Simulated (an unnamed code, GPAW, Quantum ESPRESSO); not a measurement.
# PdCoO2: valence-band photoemission, part 9 of 9

Aim: the valence spectrum of PdCoO2 from He I to hard X-rays, and which orbitals make each feature. Spin–orbit coupling is left out of the bands throughout.

unnamed code, Quantum ESPRESSO 7.5 and GPAW 26.7.0; DFT, LDA, plane-wave PAW, default files, scalar-relativistic (the session's first sound run).

So far. Step 5 (The same cell in Quantum ESPRESSO): The run ends at a pressure of -14.43 GPa, with forces up to 0.52 eV/Å. Step 8 (Quantum ESPRESSO: bands): Of the bands kept, 2 cross the Fermi level on this path, both spins counted.

## Step 10: GPAW with atomic orbitals

This step: DFT, LDA, PAW datasets of GPAW, numerical atomic orbitals (LCAO), scalar-relativistic (GPAW 26.7.0).

An atomic-orbital basis pays off in large cells; this run shows what it costs in accuracy.

Contents of run.py:

```python
import json
import numpy as np
from ase import Atoms
from ase.parallel import paropen
from gpaw import GPAW, PW, FermiDirac, Mixer, MixerDif, setup_paths

atoms = Atoms(['Pd', 'Co', 'O', 'O'],
              cell=[[1.4225, 0.82128, 5.96], [-1.4225, 0.82128, 5.96], [0.0, -1.642561, 5.96]],
              scaled_positions=[[0.0, 0.0, 0.0], [0.5, 0.5, 0.5], [0.88785, 0.88785, 0.88785], [0.11215, 0.11215, 0.11215]],
              pbc=(True, True, True),
              magmoms=[0.0, 2.0, 0.0, 0.0])
params = dict(mode='lcao',
              xc='LDA',
              kpts={'size': (10, 10, 10), 'gamma': True},
              occupations=FermiDirac(0.02),
              nbands=-12,
              maxiter=200,
              txt='gs.txt',
              basis='dzp',
              h=0.2,
              mixer=MixerDif(0.05, 8, 80))
atoms.calc = calc = GPAW(**params)
atoms.get_potential_energy()
ef = calc.get_fermi_level()
nk, ns = len(calc.get_ibz_k_points()), calc.get_number_of_spins()
out = dict(free=atoms.get_potential_energy(force_consistent=True), ef=ef, nel=calc.get_number_of_electrons(), cell=atoms.cell[:], frac=atoms.get_scaled_positions(wrap=False),
           eig=[[calc.get_eigenvalues(k, s) for k in range(nk)] for s in range(ns)], forces=atoms.get_forces(apply_constraint=False), moments=atoms.get_magnetic_moments())
dense = calc.fixed_density(kpts={'size': (16, 16, 16), 'gamma': True}, txt='dos.txt')
out['eig_dense'] = [[dense.get_eigenvalues(k, s) for k in range(len(dense.get_ibz_k_points()))] for s in range(ns)]
dos = dense.dos(shift_fermi_level=False)
e = ef + np.arange(-30, 12, 0.05)
out['e'], out['dos'] = e - ef, dos.raw_dos(e, width=0.1)
kpts = [[0.0, 0.0, 0.0], [0.041667, 0.041667, 0.041667], [0.083333, 0.083333, 0.083333], [0.125, 0.125, 0.125], ..., [0.0, 0.0, 0.0]]  # list cut here
bands = calc.fixed_density(kpts=kpts, symmetry='off', txt='bands.txt')
out['band_e'] = [[bands.get_eigenvalues(k, s) for k in range(len(kpts))] for s in range(ns)]
with paropen('out.json', 'w') as f:
    json.dump(out, f, default=lambda a: a.tolist())
```

The run is started by

```
OMP_NUM_THREADS=1 mpirun -n 4 gpaw python run.py > run.log
```

Numbers of over 12 decimals in the logs are rounded to 6 here.

The program printed:

```text
__  _  _
 | _ |_)|_||  |
 |__||  | ||/\| - 26.7.0

units:  Angstrom and eV
cores:  4
OpenMP: True

Versions:

Paths:

Git-hashes:

OMP_NUM_THREADS: 1

Environment variables:
  GPAW_CPUPY:          False
  GPAW_DEBUG:          False
  GPAW_MPI_BACKEND:    cgpaw
  GPAW_MPI_OPTIONS:    None
  GPAW_NO_C_EXTENSION: False
  GPAW_NO_GPU_MPI:     False
  GPAW_TRACE:          False
  GPAW_USE_GPUS:       False

Input parameters:
  mode=LCAO(),
  basis={'default': 'dzp'},
  h=0.2,
  kpts=MonkhorstPack(size=(10, 10, 10), gamma=True),
  maxiter=200,
  mixer=Pulay(name='pulay', nmaxold=8, beta=0.05, weight=80, sigma=0.015, g_ss=None),
  nbands=-12,
  occupations=Occupations(name='fermi-dirac', width=0.02, fixmagmom=False),
  xc=XC(name='LDA')

       O

       Co

       O

       Pd

Atoms  # Å, Bohr magnetons
|   | symbol |         x |         y |         z |    initial magnetic moments |
|---|--------|-----------|-----------|-----------|-----------------------------|
| 0 |     Pd |  0.000000 |  0.000000 |  0.000000 | ( 0.0000,  0.0000,  0.0000) |
| 1 |     Co |  0.000000 | -0.000000 |  8.940000 | ( 0.0000,  0.0000,  2.0000) |
| 2 |      O |  0.000000 | -0.000001 | 15.874758 | ( 0.0000,  0.0000,  0.0000) |
| 3 |      O | -0.000000 | -0.000000 |  2.005242 | ( 0.0000,  0.0000,  0.0000) |

Unit cell  # Å
| periodic |         x |         y |        z |  lengths |    angles |
|----------|-----------|-----------|----------|----------|-----------|
|      yes |  1.422500 |  0.821280 | 5.960000 | 6.182201 | 26.605443 |
|      yes | -1.422500 |  0.821280 | 5.960000 | 6.182201 | 26.605443 |
|      yes |  0.000000 | -1.642561 | 5.960000 | 6.182201 | 26.605454 |

Number of symmetries: 4
Symmetry operations  # r_c * U_cc + t_c -> r_c
|   | kind |            matrix            |
|---|------|------------------------------|
| 0 |  E   |  1, 0, 0,  0, 1, 0,  0, 0, 1 |
| 1 |  σ   |  0, 1, 0,  1, 0, 0,  0, 0, 1 |
| 2 |  C2  |  0,-1, 0, -1, 0, 0,  0, 0,-1 |
| 3 |  i   | -1, 0, 0,  0,-1, 0,  0, 0,-1 |

BZ-sampling:
  Number of BZ points: 1000
  Number of IBZ points: 282

  Monkhorst-Pack size: [10, 10, 10]
  Monkhorst-Pack shift: [0.05, 0.05, 0.05]

K-points  # in reciprocal-cell coordinates
|     |                                coordinates |     weight |
|-----|--------------------------------------------|------------|
|   0 | (  0.00000000,   0.00000000,   0.00000000) | 0.00100000 |
|   1 | (  0.00000000,   0.00000000,   0.10000000) | 0.00200000 |
|   2 | (  0.00000000,   0.00000000,   0.20000000) | 0.00200000 |
[...]
| ... |                                            |            |
[...]
basis functions: 68
Spin-components: 2 (collinear spins)
Bands:           31
Projectors:      22
Spin-degeneracy: 1
Datatype:        <class 'complex'>

  Storage: CPU
  Wave functions: 19_022_592 bytes (4_755_648 per core)

Parallelization:
  kpt:    4
  domain: 1
  band:   1

[...]
|------|--------|-------------|----------|
    |   4s |  2.000 |      -5.672 |    1.005 |
    |   4p |  0.000 |      -1.387 |    1.058 |
    |   3d |  7.000 |      -8.461 |    1.005 |
    |    s |        |      21.539 |    1.005 |
    |    p |        |      25.825 |    1.058 |
    |    d |        |      18.750 |    1.005 |

    LCAO basis set for Co:
      Name: dzp
      File: Co.dzp.basis.gz
      Number of radial functions: 5
      Number of spherical harmonics: 15
        l=0, rc=8.5156 Bohr: 4s-sz confined orbital
        l=2, rc=4.9375 Bohr: 3d-sz confined orbital
        l=0, rc=5.0625 Bohr: 4s-dz split-valence wave
        l=2, rc=2.9375 Bohr: 3d-dz split-valence wave
        l=1, rc=8.5156 Bohr: p-type Gaussian polarization
      Number of RI-basis functions 0

  O:
    name:    Oxygen
    Z:       8.0
    valence: 6
    core:    2
    charge:  0.0  # [|e|]
    file:    O.LDA.gz
    compensation charges:
      type: gauss
      rc: 0.21  # [Å]
      lmax: 2
    cutoffs:
      filter: 1.17  # [Å]
      core: 0.83  # [Å]
    projectors
    | kind |    occ | energy [eV] | rcut [Å] |
    |------|--------|-------------|----------|
    |   2s |  2.000 |     -23.752 |    0.688 |
    |   2p |  4.000 |      -9.195 |    0.598 |
    |    s |        |       3.459 |    0.688 |
    |    p |        |      18.016 |    0.598 |
    |    d |        |       0.000 |    0.619 |

    LCAO basis set for O:
      Name: dzp
      File: O.dzp.basis.gz
      Number of radial functions: 5
      Number of spherical harmonics: 13
        l=0, rc=4.3438 Bohr: 2s-sz confined orbital
        l=1, rc=5.3906 Bohr: 2p-sz confined orbital
        l=0, rc=2.2969 Bohr: 2s-dz split-valence wave
        l=1, rc=2.8906 Bohr: 2p-dz split-valence wave
        l=2, rc=5.3906 Bohr: d-type Gaussian polarization
      Number of RI-basis functions 0

Reference energy: -178992.160938  # eV

eigensolver:
  <gpaw.new.lcao.eigensolver.LCAOEigensolver object at 0xe03e0f50770>
density mixing:
  Pulay-Mixer
  Linear mixing parameters: 0.05
  Old densities: 8
  Fourier metric: weight=80, sigma=0.015

occupation numbers:
  Fermi-Dirac:
    width: 0.0200  # eV

FastPoissonSolver using
    Stencil: 12*3+1=37 point O(h^6) finite-difference Laplacian
    FFT axes: [np.int64(0), np.int64(1), np.int64(2)]
    FST axes: []

xc functional:
  name: None
interpolation: tri-quintic # 5. degree polynomial

convergence criteria:
- Maximum [total energy] change in last 3 cyles: 0.0005 eV / valence electron
- Maximum integral of absolute [dens]ity change: 0.0001 electrons / valence electron
- Maximum integral of absolute [eigenst]ate change: 4e-08 eV^2 / valence electron
maximum number of iterations: 200

SCF iterations
|iter     |      energy | eigst |  dens |  magmom |
|---------|-------------|-------|-------|---------|
|iter:   1|   13.041184 |      c|       |  +1.9915|
|iter:   2|   16.204072 |      c| -0.67 |  +1.9322|
|iter:   3|   16.896724 |      c| -0.93 |  +1.9239|
|iter:   4|   17.890196 |      c| -0.96 |  +1.8080|
[...]
|iter:   8|   18.277761c|      c| -1.56 |  +1.2113|
|iter:   9|   18.272654c|      c| -1.74 |  +1.2630|
[...]
|iter:  19|   18.138462 |      c| -1.93 |  +0.2241|
|iter:  20|   18.127061 |      c| -2.07 |  -0.0138|
|iter:  21|   18.126612c|      c| -2.09 |  -0.0307|
|iter:  22|   18.139826c|      c| -2.09 |  +0.2545|
```

Hardware: 4 MPI ranks of AMD EPYC 9B45 (Zen 5), shared host.

The run was cut off at its time limit.

## Step 11: Other settings: hamiltonian.hubbard

This step: DFT, LDA, plane-wave PAW, default files, scalar-relativistic; changed: hamiltonian.hubbard = {"sites": [{"species": "Pd", "l": "d", "u_eff": 4.0}], "double_counting": "fll"} (unnamed code).

Some settings are changed to see whether the read-outs move.

Contents of input.yaml:

```yaml
crystal:
  lattice:
    - [1.4224995077, 0.8212804737, 5.96]
    - [-1.4224995077, 0.8212804737, 5.96]
    - [0.0, -1.6425609474, 5.96]
  atoms:
    - { symbol: Pd, position: [0.0, 0.0, 0.0] }
    - { symbol: Co, position: [0.5, 0.5, 0.5], spin: 2.0 }
    - { symbol: O, position: [0.88785, 0.88785, 0.88785] }
    - { symbol: O, position: [0.11215, 0.11215, 0.11215] }
magnetization:
  spin_polarized: true
kpoints:
  mp_grid: { grid: [10, 10, 10] }
scf:
  occupations: { method: fermi_dirac, width: 0.02 }
  n_extra_bands: 12
hamiltonian:
  xc: lda
  pseudopotentials: { kind: paw }
  hubbard: { sites: [{ species: Pd, l: d, u_eff: 4.0 }], double_counting: fll }
output:
  forces: true
  stress: true
  dos:
    projected: true
    de: 0.05
    e_range: [-30, 12]
    nscf_kmesh: { grid: [18, 18, 18] }
```

The run is started by

```
dft run input.yaml --threads 4 --pin off --max-ram 8192MiB --backend cpu --events-out ev --progress --plain --runs-dir out
```

The program printed:

```text
[...]
Crystal: 4 atoms, lattice volume = 41.777 Å³
Basis set: ecut = 420 eV, 829 PW (Γ), FFT grids on a1−a3, a2−a3, a3
Bands: 36, of which v1, the nominal top of the filled ones, is band 24 counted from 1 (23 counted from 0)
Symmetry: 12 space group operations
[...]
k-points: 116 of 1000
[...]
Starting moments: Σ|m| = 2 μB on 1 of 4 sites
[...]
SCF iter   1: F=—  HF=-13019.295507 eV  |F-HF|=—  |Δ(HF+E_count)|=         —  Δρ=2.81e-1 (↑1.10e-1 ↓2.81e-1)  dr2=6.71e1  dr2_m=3.69e0  M=0.526 μB ∫|m|=0.687 μB  β_m=0.30  ethr=3.10e-3  ⟨swp⟩=5.2  Hψ=33629  notcnv=0  defer=12
[...]
SCF iter  24: F=-13015.147001 eV  HF=-13015.147001 eV  |F-HF|=2.72e-9  |Δ(HF+E_count)|=   5.12e-9  Δρ=1.55e-6 (↑1.55e-6 ↓1.09e-6)  dr2=2.82e-9  dr2_m=2.96e-11  M=0.202 μB ∫|m|=0.207 μB  ethr=1.29e-10  ⟨swp⟩=2.0  Hψ=21515  notcnv=0
SCF 1 converged in 24 iterations: F = -13015.147001 eV  dr2 = 2.82e-9
[...]
Starting moments: Σ|m| = 2 μB on 1 of 4 sites; this step starts from the density that it was given
iter 1 solved again at ethr=8.81e-12 eV; its pass at ethr=2.13e-6 eV (dr2=4.14e-9 eV) is discarded
[...]
SCF iter   4: F=-13015.147001 eV  HF=-13015.147001 eV  |F-HF|=2.42e-10  |Δ(HF+E_count)|=   4.02e-9  Δρ=5.71e-7 (↑2.99e-7 ↓5.71e-7)  dr2=2.71e-10  dr2_m=1.52e-11  M=0.202 μB ∫|m|=0.207 μB  ethr=1.85e-10  ⟨swp⟩=1.0  Hψ=17632  notcnv=0
an SCF along what the orbitals of the run's state read of its open shells (or to have them read: on a GPU, or by another smearing), with the run's symmetry operations kept, reached no lower state that the run goes on to. This is no proof of a minimum
[...]
SCF converged after 24 iterations
Magnetization: 0.2020 μB (23.6010 up, 23.3990 down)
Absolute magnetization: 0.2106 μB (∫|ρ↑−ρ↓|, with the PAW one-centre terms)
[...]
Per-site moments (μB) at R_I (Å): [(0.131599, 0.827162), (0.017845, 0.787881), (0.00461188, 0.787881), (0.00461188, 0.787881)]
Free energy (F): -13015.147001 eV
[...]
Internal energy: -13015.145179 eV  (E = F + TS)
E sigma→0 (E₀):  -13015.146090 eV
Entropy (-TS):   -0.001822 eV (-0.455 meV/atom)
Fermi energy:    13.872771 eV
[...]
--- Forces (eV/Å), atoms counted from 1 ---
  atom   1  Pd     0.00000000     0.00000000     0.00000000
  atom   2  Co     0.00000000     0.00000000     0.00000000
  atom   3  O      0.00000000    -0.00000000    -0.87738090
  atom   4  O      0.00000000     0.00000000     0.87738090
  max |Σ_I F_I| component: 9.25e-18 eV/Å
--- Stress (GPa, compression-positive) ---
      -14.180815       0.000000       0.000000
        0.000000     -14.180815      -0.000000
        0.000000      -0.000000     -15.073352
  P = ⅓ Tr σ = -14.4783 GPa (-144.783 kbar)
--- Band table (eV; the first three rows and the last of 232) ---
  k-point 0 ↑: bands = [... 20 lower, 11.1707, 12.3748, 12.3748, 12.9784, 15.8301, 15.8301, 16.9264, 20.3606, ... 8 higher]
  k-point 1 ↑: bands = [... 20 lower, 11.2401, 12.5511, 12.6678, 13.0214, 15.5886, 15.7432, 17.0938, 20.8607, ... 8 higher]
  k-point 2 ↑: bands = [... 20 lower, 11.2727, 12.6856, 13.0766, 13.1565, 15.1583, 15.5547, 17.3965, 22.0180, ... 8 higher]
  k-point 115 ↓: bands = [... 20 lower, 12.3678, 12.4615, 12.4615, 13.4624, 15.5943, 15.5943, 18.3020, 19.2370, ... 8 higher]
Occupation matrices written to <dir>
```

It took 19 s on 4 threads; peak memory 1.3 GiB; 72 s of CPU time.

Numbers from this step:

* free energy: -13015.1470 eV
* energy at zero smearing: -13015.1461 eV
* smearing term TS: 0.001822 eV
* Fermi energy: 13.87 eV
* magnetization: 0.2020 μB
* absolute magnetization: 0.2106 μB
* site moments: 0.1316, 0.01784, 0.004612, 0.004612 μB
* pressure: -14.48 GPa
* share of occupied states in no projected shell: 0.0134 of the occupied states in the window
* DOS at the Fermi level: 0.7469 states/eV/cell

The DOS has structure finer than the step of the table below, so its rows give means over 2 eV, whole bins alone (the curve runs from -22.0 to 12.0 eV). Peaks (eV: height): total -18.6: 8.42, -2.6: 7.07, -0.7: 8.71, 1.6: 5.34; O 2p -7.4: 2.77, -6.1: 2.31, -5.6: 2.72, 1.6: 2.18; Pd 4d -4.2: 2.15, -2.6: 4.68, 0.4: 0.726; Co 3d -5.8: 1.19, -1.1: 4.13, -0.7: 7.21, 1.3: 2.90; Co 4p* 4.4: 0.708, 9.4: 0.550, 10.7: 0.514, 11.3: 0.524.

* holds the states left over by the projection beside any projected weight of its own, shared among the starred shells. DOS against E, zero at the Fermi level; means over each step; 7 of 9 lines; values in states/eV/cell:

```
E (eV)  total     O 2p    Pd 4d    Co 3d   Co 4p*   Pd 5p*    Co 4s
   -20  0.739  0.00815   0.0183  0.00989  0.00249   6.7e-4    0.120
   -18   1.26  0.00572   0.0237   0.0644  0.00306  0.00146  0.00879
   -16      0        0        0        0        0        0        0
   -14      0        0        0        0        0        0        0
   -12      0        0        0        0        0        0        0
   -10      0        0        0        0        0        0        0
    -8   1.40    0.957    0.210    0.166  0.00984  0.00727   0.0422
    -6   3.20     1.82    0.717    0.570   0.0169   0.0158   0.0406
    -4   3.37     1.27     1.74    0.257   0.0327   0.0329   0.0177
    -2   3.33    0.509     1.73    0.998   0.0308   0.0306   0.0145
     0   2.91    0.441    0.333     1.98   0.0452   0.0446  0.00823
     2   1.79    0.676    0.111    0.918   0.0251   0.0253  0.00163
     4  0.807   0.0903   0.0811   0.0235    0.268    0.268   0.0467
     6  0.247  0.00790  0.00501  0.00184    0.101    0.101   0.0218
     8  0.307   0.0122   1.0e-3   9.9e-4    0.107    0.107   0.0622
    10   1.16   0.0419  0.00357  0.00209    0.433    0.433    0.209
```

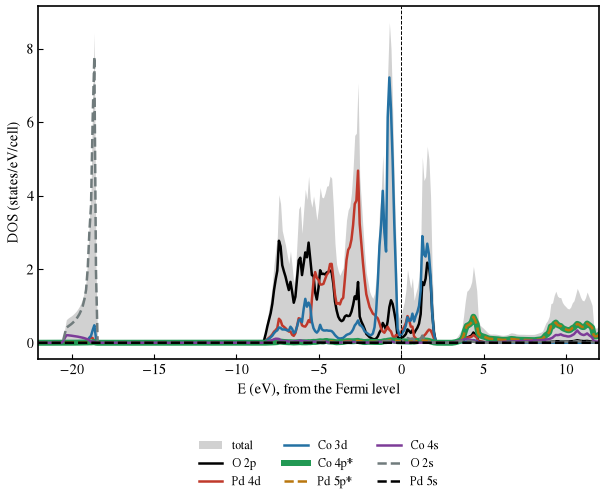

DOS, plotted against E.

The two runs compared:

```
                               quantity  this run  base run  difference
DOS at the Fermi level (states/eV/cell)    0.7469    0.7345      0.0124
```

## Step 12: Cross-check between programs

Each program ran the same cell and functional with its own potentials and basis. Levels are from each run's zero of energy.

```
quantity  unnamed  QE  GPAW
```

## Step 13: Results

```
least gap on the mesh and the path                           : under 0.05 eV or none
strongest listed peak within 13 eV of the zero, at 1486.7 eV : 1.6 eV binding, mostly Pd 4d
strongest listed peak within 13 eV of the zero, at 21.2 eV   : 1.7 eV binding, mostly Pd 4d
Pd 4d centre of the filled part                              : -2.81 eV (9.0 states an atom)
Co 3d centre of the filled part                              : -2.53 eV (7.5 states an atom)
LDA (11 s on 4 threads)                                      : no clear gap, highest Al Kα peak within 13 eV at 1.6 eV (Pd 4d)
+U (28 s on 4 threads)                                       : no clear gap, highest Al Kα peak within 13 eV at 2.1 eV (Pd 4d)
PBEsol (11 s on 4 threads)                                   : no clear gap, highest Al Kα peak within 13 eV at 1.6 eV (Pd 4d)
qe                                                           : no clear gap, highest Al Kα peak within 13 eV at 1.7 eV (Pd 4d)
other settings (19 s on 4 threads)                           : no clear gap, highest Al Kα peak within 13 eV at 2.8 eV (Pd 4d)
```

**Reading.** PdCoO2 is without a gap at the base level, and its valence spectrum changes with photon energy as the shells' cross sections do. At 21.2 eV the valence spectrum has its highest listed peaks within 10.8 eV at 0.7 eV (mixed, Pd 4d leading), 1.7 eV (Pd 4d), 4.7 eV (O 2p) and 5.7 eV (O 2p). At 1486.7 eV the valence spectrum has its highest listed peaks within 13 eV at 0.7 eV (mixed, Pd 4d leading), 1.6 eV (Pd 4d) and 3.5 eV (Pd 4d). The shell named is the one with most of the intensity, cross sections included, not always the one with most states there. In the main run, from 1486.7 eV towards hard X-rays the O 2s share grows by 16 points, as its cross section falls more slowly with photon energy than those of the shells it gains on. At 21.2 eV the area is led by O 2p (47 %), at 9251.7 eV by Pd 4d (59 %). Kohn–Sham levels aren't quasiparticle energies, so peak positions are approximate. Each run has its own recipe for the spectra (widths, photon energies, in some runs the light), so peak heights and places can differ between runs for that reason too. Spin–orbit coupling is left out, which matters for the heavy atoms here.

[Logs are printed without paths, hosts, clocks, repeated set-up lines and the standing remarks that a program may print on its own settings, such as how far it seeks lower states.]

[Hosts, paths, dates, database ids (printed as entryN), source tags and the programs' standing remarks are cut or masked in the printed files.]

[Maps of the electrostatic potential energy from the unnamed code leave out the sawtooth potential of an applied field or a dipole correction, so their vacuum need not be flat; work functions include it.]

[Peak lists hold at most the 14 tallest peaks of each spectrum; further lines can be left out.]
